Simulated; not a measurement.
# Density of states and valence spectrum of K

K (space group Im3̄m, No. 229), a = 5.225 Å. Calculated with the LDA functional (a plane-wave cutoff of 420 eV and 12 × 12 × 12 k-points); the density of states was taken on 16 × 16 × 16 k-points. Each shell's density of states is weighted with its atomic cross section and its angular factor (linearly polarised light, analyser at 0°) and broadened (Gaussian of 0.35 eV, Lorentzian of 0.2 eV growing by 0.05 eV per eV of depth).

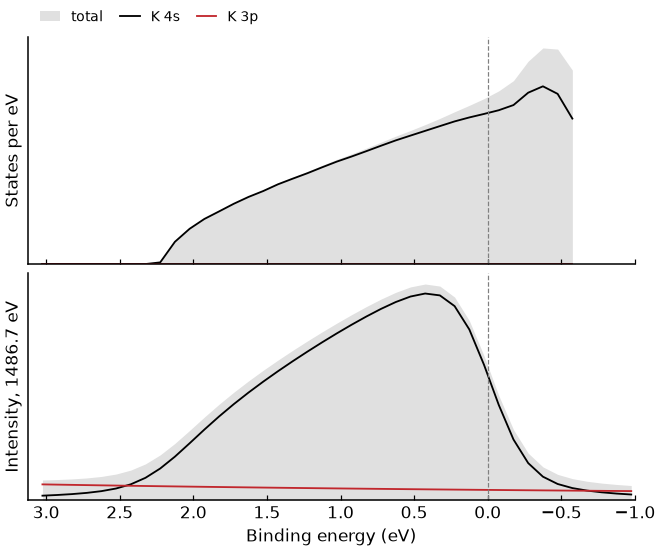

Nearly all filled states in the plot are K 4s. In the plot the spectrum has its maximum at 0.4 eV (K 4s, 94 %). Another strong line lies outside the plot: K 3p at 15.5 eV. With the lifetime broadening chosen here, its tail reaches into the plot and counts in the shares.

Measured spectra hold satellites and a background too, and their peaks are shifted by self-energy effects.

The run (SCF, fields at the nuclei and DOS, LDA, K, 1 atom, k-mesh 12×12×12, cutoff 420 eV, dense mesh 16×16×16) took 2 s on 4 threads of Intel Xeon Platinum 8488C (Sapphire Rapids), shared host.
